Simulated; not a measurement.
**Run report: SiH4, single-point calculation**

SiH4, computed with RKS B97M-V/def2-TZVPP.

The geometry comes from this level: PBE0-D4/def2-TZVP.

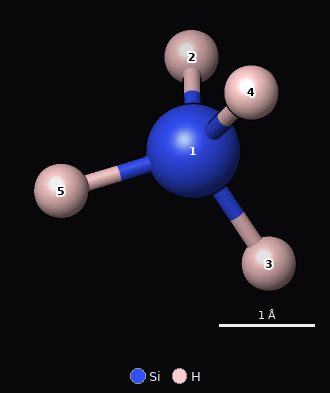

Figure 1. The structure as given in the input (ball-and-stick view, seen at a tilt; atoms are numbered from 1 in the order of the input).

### The input
```yaml
crystal:
  periodic: [false, false, false]
  atoms:
    - {symbol: Si, position_ang: [2.122658, -0.038647, 1.121860]}
    - {symbol: H, position_ang: [1.200998, 1.010703, 0.618024]}
    - {symbol: H, position_ang: [3.425209, 0.066759, 0.417104]}
    - {symbol: H, position_ang: [2.332602, 0.145639, 2.580076]}
    - {symbol: H, position_ang: [1.531811, -1.377681, 0.872231]}
basis:
  gaussian: {orbitals: def2-TZVPP}
hamiltonian: {xc: {name: B97M-V}}
```

Hardware: 8 threads of Intel Xeon @ 2.50GHz, 31 GiB of memory available, shared host.

Command:
```bash
dft run in.yaml --threads 8 --pin off --events-out ev --progress --plain --max-ram 19148MiB
```

### The program's output
```
Functional definition: B97M-V
  name "B97M-V"
  cite "Mardirossian & Head-Gordon, J. Chem. Phys. 142, 074111 (2015) doi:10.1063/1.4907719"
  cite "Becke, J. Chem. Phys. 107, 8554 (1997) doi:10.1063/1.475007"
  cite "Vydrov & Van Voorhis, J. Chem. Phys. 133, 244103 (2010) doi:10.1063/1.3521275"
  # Of w^i u^j: cxij and so on, Table III.
  parameter cx00 = 1.000
  parameter cx01 = 1.308
  parameter cx02 = 1.901
  parameter cx10 = 0.416
  parameter cx11 = 3.070
  parameter css00 = 1.000
  parameter css02 = -1.855
  parameter css10 = -5.668
  parameter css32 = -20.497
  parameter css42 = -20.364
  parameter cos00 = 1.000
  parameter cos01 = 1.573
  parameter cos03 = -6.298
  parameter cos10 = 2.535
  parameter cos32 = -6.427
  parameter b = 6.0
  parameter c = 0.01
  gx(w, u) = cx00 + cx01*u + cx02*u^2 + (cx10 + cx11*u)*w
  gss(w, u) = css00 + css02*u^2 + css10*w + (css32*w^3 + css42*w^4)*u^2
  gos(w, u) = cos00 + cos01*u + cos03*u^3 + cos10*w + cos32*w^3*u^2
  exchange = spin_sum(e_x_unif_s*gx(b97_w, b97_u_x))
  correlation = spin_sum(e_c_pw_mod_same_spin*gss(b97_w, b97_u_same))
      + integral(e_c_pw_mod_opposite_spin*gos(b97_w_opposite, b97_u_opposite)) + vv10(b, c)
524 factors; their error is unknown
mean field evaluation 1: about -7940.0482 eV, gradient 1.1e1 eV
mean field evaluation 2: about -7940.4741 eV, gradient 6.0e0 eV
mean field evaluation 4: about -7940.5997 eV, gradient 1.4e-1 eV
mean field evaluation 8: about -7940.5858 eV, gradient 1.2e-1 eV
mean field -7940.58580376 eV, -291.8111459659 hartree, gradient 3.9e-5 eV, S^2 0.000000; 0 other end points of the search recorded, 0 dependent functions left out
reference -7940.58585619 eV, -291.8111478927 hartree; 9, 9 occupied and 89, 89 virtual orbitals, 524 factors
Total energy: -7940.58585619 eV, -291.8111478927 hartree
```

### Results in brief

```json
{"quantity": "outcome", "value": "converged"}
{"quantity": "total energy", "value": "−7940.5859 eV"}
{"quantity": "SCF solution under orbital rotations", "value": "stable"}
{"quantity": "wall time", "value": "0.6 s (CPU time 3.3 s)"}
{"quantity": "peak memory", "value": "0.6 GiB"}
```
